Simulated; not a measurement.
# KClO₂: projected density of states

KClO₂ (space group Cmcm, No. 63), a = 6.145 Å, b = 6.380 Å and c = 7.375 Å. An LDA calculation by the program (a plane-wave cutoff of 420 eV and 6 × 6 × 4 k-points); the density of states was taken on 10 × 10 × 6 k-points. The curves are smoothed (Gaussian, σ = 0.1 eV). Zero is the top of the valence band. Much of the empty weight without a curve is what the projection leaves unassigned; part of that should be K 3d, which it lacks.

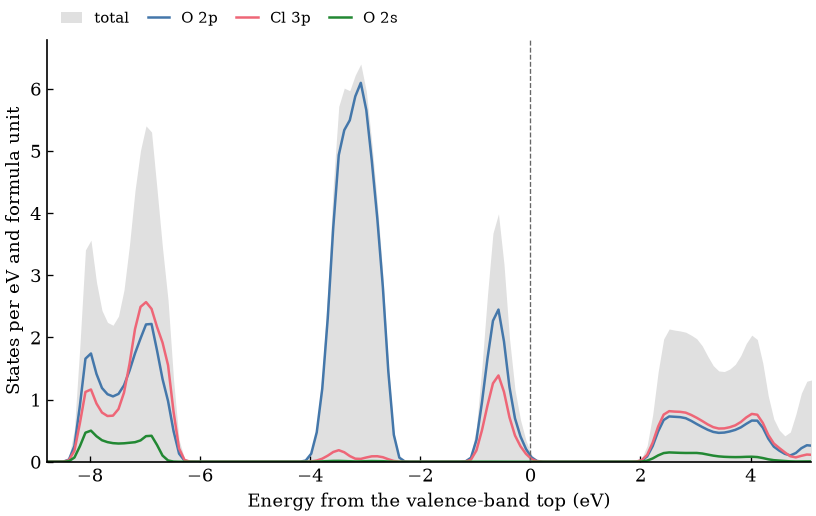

## Questions

1. Which shell gives the states between −8.2 and −6.5 eV, and how many electrons per formula unit do they hold?
2. Read off the gap.
3. Which shell makes up most of the top of the valence band?

## Answers

1. A mix of Cl 3p (44 %) and O 2p (43 %); 6 electrons.
2. About 2.1 eV.
3. Mainly O 2p (61 %) with Cl 3p (35 %), counted over the uppermost 1 eV.

LDA as a rule gives too small a gap.

Measured cost: 29 s on 2 threads of Arm Neoverse V2, shared host (SCF, bands and DOS, LDA, KClO2, 8 atoms, k-mesh 6×6×4, cutoff 420 eV, dense mesh 10×10×6).
